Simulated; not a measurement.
# Infrared and Raman lines of CO₂

CO₂, tetragonal, space group P4₂/mnm (No. 136), a = 4.117 Å and c = 4.337 Å. Zone-centre modes computed with LDA by linear response (a plane-wave cutoff of 1143 eV and 8 × 8 × 8 k-points). Each line is drawn with a width of 8 cm⁻¹, chosen for the plot; the lines are those of transverse modes, and the longitudinal ones of polar modes lie higher.

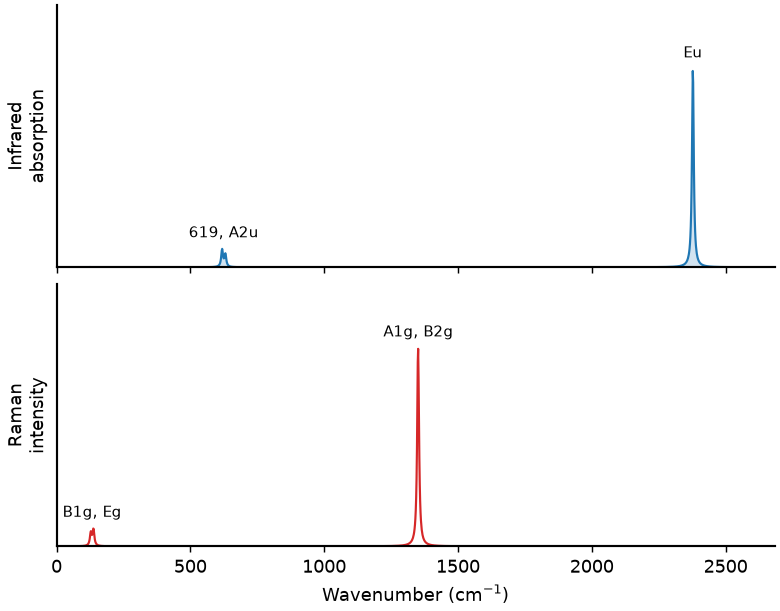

Of the 18 modes at the zone centre three are acoustic. The other 15 lie at 11 frequencies. In the infrared spectrum the Eu mode at 2377.5 cm⁻¹ stands out. In the Raman spectrum the A1g mode at 1350.6 cm⁻¹ stands out. No mode appears in both spectra, as must be in a crystal with inversion symmetry. The modes at 157, 190 and 617 cm⁻¹ have next to no strength in either spectrum.

| frequency (cm⁻¹) | modes | infrared (strongest = 100) | Raman (strongest = 100) |
| --- | --- | --- | --- |
| 122.7 | 2 | 0.2 | 0 |
| 128.0 | 1 | 0 | 7.0 |
| 137.9 | 2 | 0 | 8.9 |
| 157.0 | 1 | 0 | 0 |
| 190.1 | 1 | 0 | 0 |
| 617.1 | 1 | 0 | 0 |
| 618.6 | 2 | 8.7 | 0 |
| 630.8 | 1 | 6.2 | 0 |
| 1350.6 | 1 | 0 | 100 |
| 1353.2 | 1 | 0 | 13 |
| 2377.5 | 2 | 100 | 0 |

The structure is taken as given: this run doesn't tell whether it is the form that the compound takes at room conditions.

The run (DFPT phonons and Raman tensors, LDA, CO2, 6 atoms, k-mesh 8×8×8, cutoff 1142.9 eV) took 4.6 min on 16 threads of Arm Neoverse N1, shared host.
